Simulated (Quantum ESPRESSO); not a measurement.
# KBr (Fm-3m): phonons by level of theory

Aim: how far do the phonons of KBr (Fm-3m) hang on the functional and the potentials?

Method: DFT LDA, scalar-relativistic, plane waves, PseudoDojo norm-conserving pseudopotentials, in Quantum ESPRESSO 7.5.

## (1) The starting structure

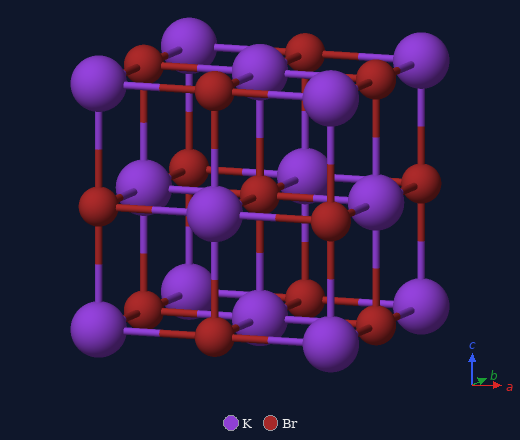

Start, viewed slightly off an axis; potassium purple, bromine red. This picture shows the conventional cell, with its axes. Some periodic images of atoms are drawn too.

## (2) A first look

A cheap run with smearing and empty bands tells whether the crystal has a gap, which decides between fixed occupations and smearing later on.

Input file probe.in:

```
&control
   calculation = 'scf'
   prefix = 'x'
   outdir = './tmp'
   pseudo_dir = './pseudo'
   tprnfor = .true.
   tstress = .true.
   verbosity = 'high'
/
&system
   ibrav = 0
   nat = 2
   ntyp = 2
   ecutwfc = 72.0
   occupations = 'smearing'
   smearing = 'gaussian'
   degauss = 0.01
/
&electrons
   conv_thr = 1.0d-07
   mixing_beta = 0.7
   electron_maxstep = 100
/
ATOMIC_SPECIES
 K      39.0983  K.upf
 Br     79.9040  Br.upf
CELL_PARAMETERS angstrom
     0.000000000    3.300000000    3.300000000
     3.300000000    0.000000000    3.300000000
     3.300000000    3.300000000    0.000000000
ATOMIC_POSITIONS crystal
 K      0.000000000   0.000000000   0.000000000
 Br     0.500000000   0.500000000   0.500000000
K_POINTS automatic
 6 6 6 0 0 0
```

Launch:

```
$ OMP_NUM_THREADS=1 mpirun -n 4 pw.x -nk 4 -in probe.in > probe.out
```

Output:

```text
[banners, grids, parts of the stress and lines that vanish by symmetry left out]
Program PWSCF v.7.5
     Message from routine setup:
     using ibrav=0 with symmetry is DISCOURAGED, use correct ibrav instead
[...]
kinetic-energy cutoff     =      72.0000  Ry
     charge density cutoff     =     288.0000  Ry
     scf convergence threshold =      1.0E-07
[...]
Exchange-correlation= SLA  PW   NOGX NOGC
                           (   1   4   0   0   0   0   0)
[...]
48 Sym. Ops., with inversion, found
[...]
(     0          1          0      )
                  (     0          0          1      )
[...]
( -0.0000000  1.0000000  0.0000000 )
                  ( -0.0000000  0.0000000  1.0000000 )
[...]
(     1          0         -1      )
                  (     0          0         -1      )
[...]
(    -1          1          0      )
                  (     0          1         -1      )
[...]
( -1.0000000  0.0000000 -0.0000000 )
                  ( -0.0000000  1.0000000 -0.0000000 )
[...]
number of k points=    16  Gaussian smearing, width (Ry)=  0.0100
[...]
c_bands:  1 eigenvalues not converged
[...]
End of self-consistent calculation
[...]
the Fermi energy is     2.0236 ev
!    total energy              =     -91.66357699 Ry
[...]
convergence has been achieved in   7 iterations
[...]
atom    1 type  1   force =    -0.00000000    0.00000000    0.00000000
     atom    2 type  2   force =    -0.00000000   -0.00000000    0.00000000
[...]
Total force =     0.000000     Total SCF correction =     0.000000
[...]
total   stress  (Ry/bohr**3)                   (kbar)     P=      -16.62
[...]
XML data file, charge density, pseudopotentials, collected wavefunctions

   JOB DONE.
```

Elapsed: 11 s, on 4 MPI ranks of Intel Xeon at 2.70GHz, shared host.

This step gave:

| Property | Result |
| --- | --- |
| volume per atom | 35.94 Å³ |
| pressure | -1.662 GPa |
| gap on the k-mesh | 4.032 eV |

A gap of 4.0 eV opens on this mesh, so the crystal is taken as an insulator; the start stands at -1.7 GPa.

## (3) Relaxation

The relaxation runs at a cutoff a fifth above that of the response, since stress converges more slowly with the basis than frequencies do. Forces and stress are brought to rest with tight thresholds.

Input file relax.in:

```
&control
   calculation = 'vc-relax'
   prefix = 'x'
   outdir = './tmp'
   pseudo_dir = './pseudo'
   tprnfor = .true.
   tstress = .true.
   forc_conv_thr = 2.0d-05
   etot_conv_thr = 1.0d-07
   nstep = 40
/
&system
   ibrav = 0
   nat = 2
   ntyp = 2
   ecutwfc = 86
   occupations = 'fixed'
   nbnd = 10
/
&electrons
   conv_thr = 1.0d-11
   mixing_beta = 0.7
   electron_maxstep = 100
/
&ions
/
&cell
   press_conv_thr = 0.2
/
ATOMIC_SPECIES
 K      39.0983  K.upf
 Br     79.9040  Br.upf
CELL_PARAMETERS angstrom
     0.000000000    3.300000000    3.300000000
     3.300000000    0.000000000    3.300000000
     3.300000000    3.300000000    0.000000000
ATOMIC_POSITIONS crystal
 K      0.000000000   0.000000000   0.000000000
 Br     0.500000000   0.500000000   0.500000000
K_POINTS automatic
 6 6 6 0 0 0
```

Launch:

```
$ OMP_NUM_THREADS=1 mpirun -n 4 pw.x -nk 4 -in relax.in > relax.out
```

Output:

```text
[banners, grids, parts of the stress and lines that vanish by symmetry left out]
[banner, memory and clock lines left out]
Program PWSCF v.7.5

[...]
kinetic-energy cutoff     =      86.0000  Ry
     charge density cutoff     =     344.0000  Ry
     scf convergence threshold =      1.0E-11
[...]
energy convergence thresh.=      1.0E-07
     force convergence thresh. =      2.0E-05
     press convergence thresh. =      2.0E-01
     Exchange-correlation= SLA  PW   NOGX NOGC
                           (   1   4   0   0   0   0   0)
[...]
48 Sym. Ops., with inversion, found
[...]
number of k points=    16
[...]
End of self-consistent calculation
[...]
highest occupied, lowest unoccupied level (ev):     0.8343    4.8662
!    total energy              =     -91.66359248 Ry
[...]
convergence has been achieved in   9 iterations
[...]
atom    1 type  1   force =    -0.00000000   -0.00000000    0.00000000
     atom    2 type  2   force =    -0.00000000   -0.00000000    0.00000000
     Total force =     0.000000     Total SCF correction =     0.000000
[...]
total   stress  (Ry/bohr**3)                   (kbar)     P=      -16.57
[...]
number of bfgs steps    =   0
[...]
CELL_PARAMETERS (angstrom)
[...]
ATOMIC_POSITIONS (crystal)
K                0.0000000000        0.0000000000       -0.0000000000
Br               0.5000000000        0.5000000000        0.5000000000
[...]
New effective cutoffs (rho, wfc):  345.83   86.46
[...]
End of self-consistent calculation
[...]
highest occupied, lowest unoccupied level (ev):     0.8923    4.9458
!    total energy              =     -91.66403901 Ry
[...]
convergence has been achieved in   7 iterations
[...]
atom    1 type  1   force =     0.00000000   -0.00000000   -0.00000000
     atom    2 type  2   force =    -0.00000000    0.00000000    0.00000000
     Total force =     0.000000     Total SCF correction =     0.000000
[...]
total   stress  (Ry/bohr**3)                   (kbar)     P=      -15.58
[...]
number of bfgs steps    =   1
[...]
WARNING: bfgs curvature condition failed, Theta= 0.856
[...]
CELL_PARAMETERS (angstrom)
[...]
ATOMIC_POSITIONS (crystal)
K               -0.0000000000        0.0000000000        0.0000000000
Br               0.5000000000        0.5000000000        0.5000000000
[...]
New effective cutoffs (rho, wfc):  348.78   87.20
[...]
End of self-consistent calculation
[...]
highest occupied, lowest unoccupied level (ev):     0.9807    5.0673
!    total energy              =     -91.66465110 Ry
[...]
convergence has been achieved in   8 iterations
[...]
atom    1 type  1   force =     0.00000000    0.00000000   -0.00000000
     atom    2 type  2   force =    -0.00000000   -0.00000000    0.00000000
     Total force =     0.000000     Total SCF correction =     0.000000
[...]
total   stress  (Ry/bohr**3)                   (kbar)     P=      -13.99
[...]
number of bfgs steps    =   2
[...]
CELL_PARAMETERS (angstrom)
[...]
ATOMIC_POSITIONS (crystal)
[...]
New effective cutoffs (rho, wfc):  353.27   88.33
[...]
End of self-consistent calculation
[...]
atom    2 type  2   force =    -0.00000000    0.00000000    0.00000000
     Total force =     0.000000     Total SCF correction =     0.000000
[...]
total   stress  (Ry/bohr**3)                   (kbar)     P=       -6.86
[...]
number of bfgs steps    =   4
[...]
CELL_PARAMETERS (angstrom)
[...]
ATOMIC_POSITIONS (crystal)
[...]
New effective cutoffs (rho, wfc):  370.53   92.64
[...]
highest occupied, lowest unoccupied level (ev):     1.6571    5.9982
!    total energy              =     -91.66665306 Ry
[...]
convergence has been achieved in   7 iterations
[...]
atom    1 type  1   force =     0.00000000    0.00000000    0.00000000
     atom    2 type  2   force =    -0.00000000    0.00000000   -0.00000000
     Total force =     0.000000     Total SCF correction =     0.000000
[...]
total   stress  (Ry/bohr**3)                   (kbar)     P=        1.12
[...]
number of bfgs steps    =   5
[...]
CELL_PARAMETERS (angstrom)
[...]
ATOMIC_POSITIONS (crystal)
[...]
New effective cutoffs (rho, wfc):  369.08   92.28
[...]
highest occupied, lowest unoccupied level (ev):     1.6108    5.9344
!    total energy              =     -91.66666202 Ry
[...]
convergence has been achieved in   8 iterations
[...]
atom    1 type  1   force =    -0.00000000   -0.00000000    0.00000000
     atom    2 type  2   force =     0.00000000    0.00000000   -0.00000000
     Total force =     0.000000     Total SCF correction =     0.000000
[...]
total   stress  (Ry/bohr**3)                   (kbar)     P=       -0.08
[...]
number of bfgs steps    =   6
[...]
CELL_PARAMETERS (angstrom)
[...]
ATOMIC_POSITIONS (crystal)
[...]
New effective cutoffs (rho, wfc):  369.18   92.30
[...]
End of self-consistent calculation
[...]
highest occupied, lowest unoccupied level (ev):     1.6140    5.9388
!    total energy              =     -91.66666208 Ry
[...]
convergence has been achieved in   5 iterations
[...]
atom    1 type  1   force =    -0.00000000    0.00000000   -0.00000000
     atom    2 type  2   force =     0.00000000   -0.00000000    0.00000000
     Total force =     0.000000     Total SCF correction =     0.000000
[...]
total   stress  (Ry/bohr**3)                   (kbar)     P=       -0.00
[...]
bfgs converged in   8 scf cycles and   7 bfgs steps
[...]
End of BFGS Geometry Optimization
     Final enthalpy           =     -91.6666620755 Ry
     File ./tmp/x.bfgs deleted, as requested
[...]
CELL_PARAMETERS (angstrom)
[...]
ATOMIC_POSITIONS (crystal)
K                0.0000000000       -0.0000000000       -0.0000000000
Br               0.5000000000        0.5000000000        0.5000000000
[...]
Final scf calculation at the relaxed structure.
[...]
kinetic-energy cutoff     =      86.0000  Ry
     charge density cutoff     =     344.0000  Ry
     scf convergence threshold =      1.0E-13
[...]
press convergence thresh. =      2.0E-01
     Exchange-correlation= SLA  PW   NOGX NOGC
                           (   1   4   0   0   0   0   0)
[...]
48 Sym. Ops., with inversion, found
[...]
number of k points=    16
[...]
c_bands:  1 eigenvalues not converged
     c_bands:  1 eigenvalues not converged
     c_bands:  1 eigenvalues not converged
[...]
End of self-consistent calculation
[...]
highest occupied, lowest unoccupied level (ev):     1.6140    5.9388
!    total energy              =     -91.66665693 Ry
[...]
convergence has been achieved in  11 iterations
[...]
atom    1 type  1   force =     0.00000000    0.00000000    0.00000000
     atom    2 type  2   force =    -0.00000000   -0.00000000    0.00000000
     Total force =     0.000000     Total SCF correction =     0.000000
[...]
total   stress  (Ry/bohr**3)                   (kbar)     P=       -0.00
[...]
XML data file, charge density, pseudopotentials, collected wavefunctions
```

Run time: 63 s. Hardware: 4 MPI ranks; 4.2 min of CPU time.

Step by step:

```csv
step,energy less that of the first step (eV),largest force (eV/Å),pressure (GPa),volume (Å³)
1,0.0000,0.0000,-1.66,71.87
2,-0.0061,0.0000,-1.56,71.27
3,-0.0144,0.0000,-1.40,70.37
4,-0.0250,0.0000,-1.14,69.03
5,-0.0363,0.0000,-0.69,67.05
6,-0.0416,0.0000,0.11,64.26
7,-0.0418,0.0000,-0.01,64.64
8,-0.0418,0.0000,0.00,64.61
9,-0.0417,0.0000,0.00,64.61
```

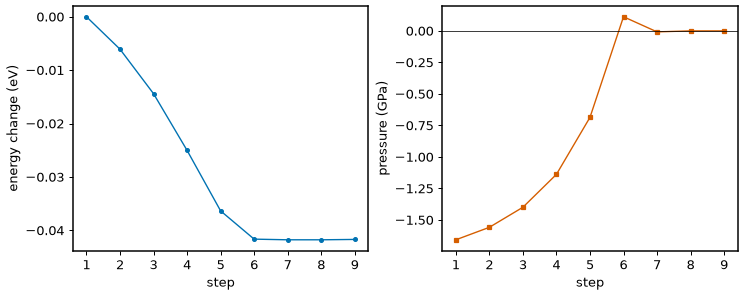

Energy and pressure along the relaxation.

```csv
"conventional cell, symmetrised",before,after,change
a (Å),6.600,6.370,-3.5 %
b (Å),6.600,6.370,-3.5 %
c (Å),6.600,6.370,-3.5 %
volume (Å³/atom),35.94,32.31,-10.1 %
```

The relaxed structure:

```xyz
2
Lattice="0.0000 3.1849 3.1849 3.1849 0.0000 3.1849 3.1849 3.1849 0.0000" Properties=species:S:1:pos:R:3 pbc="T T T"
K     0.0000    0.0000    0.0000
Br    3.1849    3.1849    3.1849
```

The last row of the table of steps is pw.x's closing run on a basis chosen anew for the final cell, so its energy can jump.

Numbers from this step:

```yaml
volume_per_atom: 32.31 Å³
pressure: 0 GPa
gap_on_the_k_mesh: 4.325 eV
```

The volume changes by -10.1 % from the cell with which this run began.

## (4) Self-consistent run for the response

The response is built on this ground state, so it is converged far tighter than an energy would need. With a gap, occupations are fixed, which also allows the response to an electric field.

Input file scf.in:

```
&control
   calculation = 'scf'
   prefix = 'x'
   outdir = './tmp'
   pseudo_dir = './pseudo'
   tprnfor = .true.
   tstress = .true.
/
&system
   ibrav = 0
   nat = 2
   ntyp = 2
   ecutwfc = 72.0
   occupations = 'fixed'
   nbnd = 10
/
&electrons
   conv_thr = 1.0d-12
   mixing_beta = 0.7
   electron_maxstep = 100
/
ATOMIC_SPECIES
 K      39.0983  K.upf
 Br     79.9040  Br.upf
CELL_PARAMETERS angstrom
     0.000000000    3.184931703    3.184931703
     3.184931703    0.000000000    3.184931703
     3.184931703    3.184931703    0.000000000
ATOMIC_POSITIONS crystal
 K      0.000000000   0.000000000   0.000000000
 Br     0.500000000   0.500000000   0.500000000
K_POINTS automatic
 6 6 6 0 0 0
```

Launch:

```
$ OMP_NUM_THREADS=1 mpirun -n 4 pw.x -nk 4 -in scf.in > scf.out
```

Output:

```text
[banners, grids, parts of the stress and lines that vanish by symmetry left out]
[banner, memory and clock lines left out]
Program PWSCF v.7.5

[...]
kinetic-energy cutoff     =      72.0000  Ry
     charge density cutoff     =     288.0000  Ry
     scf convergence threshold =      1.0E-12
[...]
Exchange-correlation= SLA  PW   NOGX NOGC
                           (   1   4   0   0   0   0   0)
[...]
48 Sym. Ops., with inversion, found
[...]
number of k points=    16
[...]
End of self-consistent calculation
[...]
highest occupied, lowest unoccupied level (ev):     1.6140    5.9388
!    total energy              =     -91.66664128 Ry
[...]
convergence has been achieved in  10 iterations
[...]
atom    1 type  1   force =     0.00000000   -0.00000000   -0.00000000
     atom    2 type  2   force =    -0.00000000   -0.00000000   -0.00000000
     Total force =     0.000000     Total SCF correction =     0.000000
[...]
total   stress  (Ry/bohr**3)                   (kbar)     P=       -0.05
[...]
XML data file, charge density, pseudopotentials, collected wavefunctions
```

The job ended after 8.9 s (4 MPI ranks).

Numbers from this step:

* pressure: -0.005 GPa

The cell stands at -0.005 GPa, close enough for phonons.

(Continued in part 2 of 4.)

[Host names and launcher messages were left out of these logs when they were recorded.]

[Logs are printed without paths, hosts, clocks, repeated set-up lines and the standing remarks that a program may print on its own settings, such as how far it seeks lower states.]

[Hosts, paths, dates, database ids (printed as entryN), source tags and the programs' standing remarks are cut or masked in the printed files.]
